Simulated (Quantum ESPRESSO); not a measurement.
## Grüneisen parameters and expansion of CaS (Fm-3m)

Which modes of CaS drive its thermal expansion?

Measurements to reproduce:
- heat capacity C_P per formula unit 47.4 J/mol/K near room temperature (given in “High-Throughput Prediction of Finite-Temperature Properties using the Quasi-Harmonic Approximation”, 2016, arXiv:1603.06924)

Program: Quantum ESPRESSO 7.5. Level of theory: DFT LDA, scalar-relativistic, plane waves, PseudoDojo norm-conserving pseudopotentials. Results are calculated unless marked as measured.

The database entry behind the starting cell differs from later determinations by our own check (0.1 to 0.3 % short, probably kX units), so it need not match the best structure at ambient conditions.

### Step 1. The structure

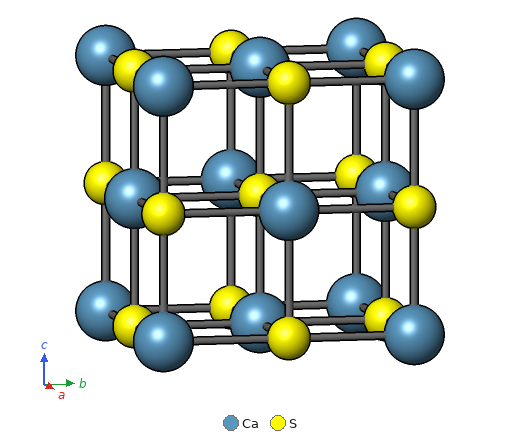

The cell as given, slightly off an axis (calcium blue, sulfur yellow). This picture shows the conventional cell, with its axes. Some periodic images of atoms are drawn too.

As a file:

```cif
data_structure
_symmetry_space_group_name_H-M 'P 1'
_symmetry_Int_Tables_number 1
_cell_length_a 4.0206
_cell_length_b 4.0206
_cell_length_c 4.0206
_cell_angle_alpha 60.000
_cell_angle_beta 60.000
_cell_angle_gamma 60.000
_cell_volume 45.96
loop_
_atom_site_label
_atom_site_type_symbol
_atom_site_fract_x
_atom_site_fract_y
_atom_site_fract_z
_atom_site_occupancy
Ca1 Ca 0.00000 0.00000 0.00000 1
S2 S 0.50000 0.50000 0.50000 1
```

### Step 2. A first coarse run

A cheap single point shows whether the cell is a metal or an insulator and how far it is from rest; that sets the k-mesh and the occupations of what follows.

The input, probe.in:

```
&control
   calculation = 'scf'
   prefix = 'x'
   outdir = './tmp'
   pseudo_dir = './pseudo'
   tprnfor = .true.
   tstress = .true.
   verbosity = 'high'
/
&system
   ibrav = 0
   nat = 2
   ntyp = 2
   ecutwfc = 72.0
   occupations = 'smearing'
   smearing = 'gaussian'
   degauss = 0.01
/
&electrons
   conv_thr = 1.0d-07
   mixing_beta = 0.7
   electron_maxstep = 100
/
ATOMIC_SPECIES
 Ca     40.0780  Ca.upf
 S      32.0600  S.upf
CELL_PARAMETERS angstrom
     0.000000000    2.843000000    2.843000000
     2.843000000    0.000000000    2.843000000
     2.843000000    2.843000000    0.000000000
ATOMIC_POSITIONS crystal
 Ca     0.000000000   0.000000000   0.000000000
 S      0.500000000   0.500000000   0.500000000
K_POINTS automatic
 6 6 6 0 0 0
```

On the command line:

```sh
> OMP_NUM_THREADS=1 mpirun -n 8 pw.x -nk 8 -in probe.in > probe.out
```

The log of the run:

```text
Program PWSCF v.7.5

     This program is part of the open-source Quantum ESPRESSO suite
     for quantum simulation of materials; please cite
         "P. Giannozzi et al., J. Phys.:Condens. Matter 21 395502 (2009);
         "P. Giannozzi et al., J. Phys.:Condens. Matter 29 465901 (2017);
         "P. Giannozzi et al., J. Chem. Phys. 152 154105 (2020);
     in publications or presentations arising from this work. More details at

     Message from routine setup:
     using ibrav=0 with symmetry is DISCOURAGED, use correct ibrav instead

     G-vector sticks info
     --------------------
     sticks:   dense  smooth     PW     G-vecs:    dense   smooth      PW
     Sum        1147    1147    349                25605    25605    4111

     Using Slab Decomposition

     bravais-lattice index     =            0
     lattice parameter (alat)  =       7.5979  a.u.
     unit-cell volume          =     310.1396 (a.u.)^3
     number of atoms/cell      =            2
     number of atomic types    =            2
     number of electrons       =        16.00
     number of Kohn-Sham states=           12
     kinetic-energy cutoff     =      72.0000  Ry
     charge density cutoff     =     288.0000  Ry
     scf convergence threshold =      1.0E-07
     mixing beta               =       0.7000
     number of iterations used =            8  plain     mixing
     Exchange-correlation= SLA  PW   NOGX NOGC
                           (   1   4   0   0   0   0   0)

     celldm(1)=   7.597850  celldm(2)=   0.000000  celldm(3)=   0.000000
     celldm(4)=   0.000000  celldm(5)=   0.000000  celldm(6)=   0.000000

     crystal axes: (cart. coord. in units of alat)
               a(1) = (   0.000000   0.707107   0.707107 )
               a(2) = (   0.707107   0.000000   0.707107 )
               a(3) = (   0.707107   0.707107   0.000000 )

     reciprocal axes: (cart. coord. in units 2 pi/alat)
               b(1) = ( -0.707107  0.707107  0.707107 )
               b(2) = (  0.707107 -0.707107  0.707107 )
               b(3) = (  0.707107  0.707107 -0.707107 )

     PseudoPot. # 1 for Ca read from file:
     ./pseudo/Ca.upf
     Pseudo is Norm-conserving + core correction, Zval = 10.0
     Using radial grid of 1724 points,  6 beta functions with:
                l(1) =   0
                l(2) =   0
                l(3) =   1
                l(4) =   1
                l(5) =   2
                l(6) =   2

     PseudoPot. # 2 for S  read from file:
     ./pseudo/S.upf
     Pseudo is Norm-conserving + core correction, Zval =  6.0
     Using radial grid of 1132 points,  6 beta functions with:
                l(1) =   0
                l(2) =   0
                l(3) =   1
                l(4) =   1
                l(5) =   2
                l(6) =   2

     atomic species   valence    mass     pseudopotential
     Ca               10.00    40.07800     Ca( 1.00)
     S                 6.00    32.06000     S ( 1.00)

     48 Sym. Ops., with inversion, found

                                    s                        frac. trans.

      isym =  1     identity

 cryst.   s( 1) = (     1          0          0      )
                  (     0          1          0      )
                  (     0          0          1      )

 cart.    s( 1) = (  1.0000000 -0.0000000  0.0000000 )
                  ( -0.0000000  1.0000000  0.0000000 )
                  ( -0.0000000  0.0000000  1.0000000 )

      isym =  2     180 deg rotation - cart. axis [0,0,1]

 cryst.   s( 2) = (     0          1         -1      )
                  (     1          0         -1      )
                  (     0          0         -1      )

 cart.    s( 2) = ( -1.0000000  0.0000000  0.0000000 )
                  (  0.0000000 -1.0000000  0.0000000 )
                  (  0.0000000 -0.0000000  1.0000000 )

      isym =  3     180 deg rotation - cart. axis [0,1,0]

 cryst.   s( 3) = (     0         -1          1      )
                  (     0         -1          0      )
                  (     1         -1          0      )

 cart.    s( 3) = ( -1.0000000 -0.0000000 -0.0000000 )
                  (  0.0000000  1.0000000 -0.0000000 )
                  (  0.0000000  0.0000000 -1.0000000 )

      isym =  4     180 deg rotation - cart. axis [1,0,0]

 cryst.   s( 4) = (    -1          0          0      )
                  (    -1          0          1      )
                  (    -1          1          0      )

 cart.    s( 4) = (  1.0000000  0.0000000 -0.0000000 )
                  ( -0.0000000 -1.0000000 -0.0000000 )
                  ( -0.0000000 -0.0000000 -1.0000000 )

      isym =  5     180 deg rotation - cart. axis [1,1,0]

 cryst.   s( 5) = (    -1          0          1      )
[...]
cart.    s( 5) = ( -0.0000000  1.0000000 -0.0000000 )
[...]
isym =  6     180 deg rotation - cart. axis [1,-1,0]

 cryst.   s( 6) = (     0         -1          0      )
[...]
cart.    s( 6) = (  0.0000000 -1.0000000 -0.0000000 )
[...]
isym =  7      90 deg rotation - cart. axis [0,0,-1]

 cryst.   s( 7) = (     0          1          0      )
[...]
cart.    s( 7) = (  0.0000000  1.0000000  0.0000000 )
[...]
isym =  8      90 deg rotation - cart. axis [0,0,1]

 cryst.   s( 8) = (     1          0         -1      )
[...]
cart.    s( 8) = ( -0.0000000 -1.0000000  0.0000000 )
[...]
isym =  9     180 deg rotation - cart. axis [1,0,1]

 cryst.   s( 9) = (    -1          1          0      )
[...]
cart.    s( 9) = (  0.0000000  0.0000000  1.0000000 )
[...]
isym = 10     180 deg rotation - cart. axis [-1,0,1]

 cryst.   s(10) = (     0          0         -1      )
[...]
cart.    s(10) = ( -0.0000000  0.0000000 -1.0000000 )
[...]
isym = 11      90 deg rotation - cart. axis [0,1,0]

 cryst.   s(11) = (     0          0          1      )
[...]
cart.    s(11) = ( -0.0000000 -0.0000000  1.0000000 )
[...]
isym = 12      90 deg rotation - cart. axis [0,-1,0]

 cryst.   s(12) = (     1         -1          0      )
[...]
cart.    s(12) = (  0.0000000 -0.0000000 -1.0000000 )
[...]
isym = 13     180 deg rotation - cart. axis [0,1,1]

 cryst.   s(13) = (     1          0          0      )
[...]
cart.    s(13) = ( -1.0000000  0.0000000 -0.0000000 )
[...]
10.8831  11.7558  11.8855  11.8855

     occupation numbers
     1.0000   1.0000   1.0000   1.0000   1.0000   1.0000   1.0000   1.0000
     0.0000   0.0000   0.0000   0.0000

          k = 0.2357 0.0000-0.0000 (  3207 PWs)   bands (ev):

   -32.9655 -14.2283 -14.1990 -14.1990  -5.2242   4.4957   5.5324   5.5324
     9.2321  10.4151  10.7700  10.7745

     occupation numbers
     1.0000   1.0000   1.0000   1.0000   1.0000   1.0000   1.0000   1.0000
     0.0000   0.0000   0.0000   0.0000

          k = 0.3536 0.1179-0.1179 (  3198 PWs)   bands (ev):

   -32.9603 -14.2909 -14.2091 -14.2080  -4.9345   3.6285   4.9246   5.1256
     9.3245  11.2219  11.2682  11.7918

     occupation numbers
     1.0000   1.0000   1.0000   1.0000   1.0000   1.0000   1.0000   1.0000
     0.0000   0.0000   0.0000   0.0000

          k =-0.2357-0.4714 0.4714 (  3201 PWs)   bands (ev):

   -32.9561 -14.3413 -14.2225 -14.2097  -4.6670   3.0207   4.4460   4.7492
    10.2150  11.7899  12.0142  12.2899

     occupation numbers
     1.0000   1.0000   1.0000   1.0000   1.0000   1.0000   1.0000   1.0000
     0.0000   0.0000   0.0000   0.0000

          k =-0.1179-0.3536 0.3536 (  3202 PWs)   bands (ev):

   -32.9571 -14.3297 -14.2291 -14.2003  -4.7125   3.1279   4.5456   4.7121
    10.6500  11.2984  11.6777  12.0134

     occupation numbers
     1.0000   1.0000   1.0000   1.0000   1.0000   1.0000   1.0000   1.0000
     0.0000   0.0000   0.0000   0.0000

          k = 0.0000-0.2357 0.2357 (  3206 PWs)   bands (ev):

[...]
occupation numbers
[...]
k = 0.4714 0.0000-0.0000 (  3210 PWs)   bands (ev):

[...]
occupation numbers
[...]
k =-0.1179-0.5893 0.5893 (  3205 PWs)   bands (ev):

[...]
occupation numbers
[...]
k =-0.0000-0.4714 0.4714 (  3210 PWs)   bands (ev):

[...]
occupation numbers
[...]
k =-0.7071 0.0000 0.0000 (  3250 PWs)   bands (ev):

   -32.9532 -14.3181 -14.2383 -14.2383  -4.8153   3.5324   5.0369   5.0369
     8.0010  11.3244  11.6379  12.5041

     occupation numbers
     1.0000   1.0000   1.0000   1.0000   1.0000   1.0000   1.0000   1.0000
     0.0000   0.0000   0.0000   0.0000

          k =-0.2357-0.4714 0.7071 (  3201 PWs)   bands (ev):

   -32.9562 -14.3079 -14.2434 -14.2153  -4.7613   3.4167   4.5837   4.7179
     9.6202  11.3940  11.8862  12.0544

     occupation numbers
     1.0000   1.0000   1.0000   1.0000   1.0000   1.0000   1.0000   1.0000
     0.0000   0.0000   0.0000   0.0000

          k =-0.1179-0.3536 0.5893 (  3190 PWs)   bands (ev):

   -32.9541 -14.3114 -14.2588 -14.2255  -4.6735   3.4654   4.1678   4.5817
    10.5787  10.6985  12.1835  12.3387

     occupation numbers
     1.0000   1.0000   1.0000   1.0000   1.0000   1.0000   1.0000   1.0000
     0.0000   0.0000   0.0000   0.0000

          k =-0.7071 0.2357 0.0000 (  3202 PWs)   bands (ev):

   -32.9531 -14.2981 -14.2582 -14.2464  -4.7244   3.7498   4.4128   4.4342
     9.3451  11.5934  11.5974  12.2471

     occupation numbers
     1.0000   1.0000   1.0000   1.0000   1.0000   1.0000   1.0000   1.0000
     0.0000   0.0000   0.0000   0.0000

     the Fermi energy is     7.0872 ev

!    total energy              =     -99.79719429 Ry
     estimated scf accuracy    <       0.00000009 Ry
     smearing contrib. (-TS)   =      -0.00000000 Ry
     internal energy E=F+TS    =     -99.79719429 Ry

     The total energy is F=E-TS. E is the sum of the following terms:
     one-electron contribution =     -27.38307582 Ry
     hartree contribution      =      18.76060983 Ry
     xc contribution           =     -20.97366738 Ry
     ewald contribution        =     -70.20106092 Ry

     convergence has been achieved in   6 iterations

     Forces acting on atoms (cartesian axes, Ry/au):

     atom    1 type  1   force =     0.00000000    0.00000000    0.00000000
     atom    2 type  2   force =     0.00000000    0.00000000    0.00000000
     The non-local contrib.  to forces
     atom    1 type  1   force =     0.00000000    0.00000000   -0.00000000
     atom    2 type  2   force =     0.00000000    0.00000000    0.00000000
     The ionic contribution  to forces
     atom    1 type  1   force =    -0.00000000   -0.00000000   -0.00000000
     atom    2 type  2   force =    -0.00000000    0.00000000   -0.00000000
     The local contribution  to forces
     atom    1 type  1   force =     0.00000000    0.00000000    0.00000000
     atom    2 type  2   force =     0.00000000    0.00000000    0.00000000
     The core correction contribution to forces
     atom    1 type  1   force =     0.00000000    0.00000000   -0.00000000
     atom    2 type  2   force =     0.00000000   -0.00000000    0.00000000
     The Hubbard contrib.    to forces
     atom    1 type  1   force =     0.00000000    0.00000000    0.00000000
     atom    2 type  2   force =     0.00000000    0.00000000    0.00000000
     The SCF correction term to forces
     atom    1 type  1   force =     0.00000000    0.00000000    0.00000000
     atom    2 type  2   force =    -0.00000000    0.00000000    0.00000000

     Total force =     0.000000     Total SCF correction =     0.000000

     Computing stress (Cartesian axis) and pressure

          total   stress  (Ry/bohr**3)                   (kbar)     P=      -38.99
  -0.00026506   0.00000000   0.00000000          -38.99        0.00        0.00
   0.00000000  -0.00026506   0.00000000            0.00      -38.99        0.00
   0.00000000   0.00000000  -0.00026506            0.00        0.00      -38.99

     kinetic stress (kbar)  10847.87     -0.00     -0.00
                               -0.00  10847.87     -0.00
                               -0.00     -0.00  10847.87

     local   stress (kbar)  -5756.09     -0.00     -0.00
                               -0.00  -5756.09     -0.00
                               -0.00     -0.00  -5756.09

     nonloc. stress (kbar)   5690.27     -0.00     -0.00
                               -0.00   5690.27     -0.00
                               -0.00     -0.00   5690.27

     hartree stress (kbar)   2966.17      0.00      0.00
                                0.00   2966.17      0.00
                                0.00      0.00   2966.17

     exc-cor stress (kbar)    432.48      0.00      0.00
                                0.00    432.48      0.00
                                0.00      0.00    432.48

     corecor stress (kbar)  -3120.45     -0.00     -0.00
                               -0.00  -3120.45     -0.00
                               -0.00     -0.00  -3120.45

     ewald   stress (kbar) -11099.23     -0.00      0.00
                               -0.00 -11099.23      0.00
                                0.00      0.00 -11099.23

     hubbard stress (kbar)      0.00      0.00      0.00
                                0.00      0.00      0.00
                                0.00      0.00      0.00

     DFT-D   stress (kbar)      0.00      0.00      0.00
[...]
XDM     stress (kbar)      0.00      0.00      0.00
[...]
dft-nl  stress (kbar)      0.00      0.00      0.00
                                0.00      0.00      0.00
                                0.00      0.00      0.00

     TS-vdW  stress (kbar)      0.00      0.00      0.00
                                0.00      0.00      0.00
                                0.00      0.00      0.00

     MDB     stress (kbar)      0.00      0.00      0.00
                                0.00      0.00      0.00
                                0.00      0.00      0.00

     3D-RISM stress (kbar)      0.00      0.00      0.00
                                0.00      0.00      0.00
                                0.00      0.00      0.00

     Writing all to output data dir ./tmp/x.save/ :
     XML data file, charge density, pseudopotentials, collected wavefunctions

   JOB DONE.
```

Wall time 2.7 s (8 MPI ranks of Arm Neoverse V1, shared host); 21 s of CPU time.

Numbers from this step:

```yaml
volume_per_atom: 22.98 Å³
pressure: -3.899 GPa
gap_on_the_k_mesh: 2.140 eV
```

The start is under -3.9 GPa at this level and looks like an insulator or semiconductor on this mesh.

(Part 1 of 8 ends here.)

[Logs are printed without paths, hosts, clocks, repeated set-up lines and the standing remarks that a program may print on its own settings, such as how far it seeks lower states.]

[Hosts, paths, dates, database ids (printed as entryN), source tags and the programs' standing remarks are cut or masked in the printed files.]

[A step with changed settings may run another functional than the one named; its input shows which.]

[Of the runs on displaced cells, only some may be shown.]
